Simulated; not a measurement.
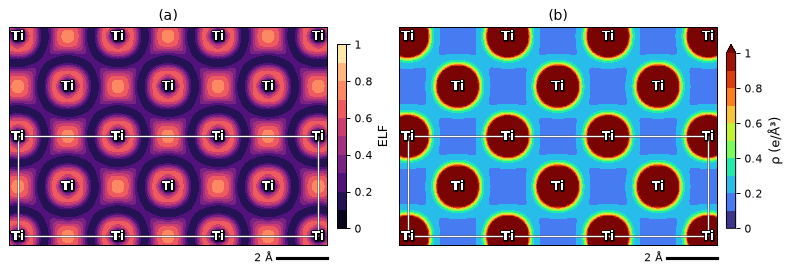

The picture shows: Ti. (a) electron localisation function; (b) valence pseudo-density on the (11̄0) plane of the calculation cell.

Space group Fm-3m; computed without spin polarisation.

Level of theory: DFT LDA, scalar-relativistic, plane waves, PAW.

Core electrons are frozen (PAW), and the valence fields are smoothed inside the atomic spheres.

### Interpret the plot.

The section cuts through Ti sites. Ti–Ti (2.83 Å): ρ is about 0.21 e/Å³ halfway; the ELF is about 0.20 at the midpoint; no localised pair shows between them. Between the atoms the lowest density in this plane is 0.18 e/Å³. The ELF has a maximum of about 0.75 in the space between the atoms, 2.0 Å from six Ti atoms, on no atom or two-centre bond. The features right at Ti lie inside the PAW spheres, where the map follows smoothed inner orbitals and isn't to be read closely.

### Does the calculation give a band gap?

It is gapless in this calculation (a metal or semimetal).

Cost: the LDA single point behind this (6 atoms in its input) took 18 s on 2 threads of Intel Xeon Platinum 8259CL (Skylake/Cascade Lake), with a peak memory of 0.7 GiB. The host was shared, so the time is rough. The program was a development build.
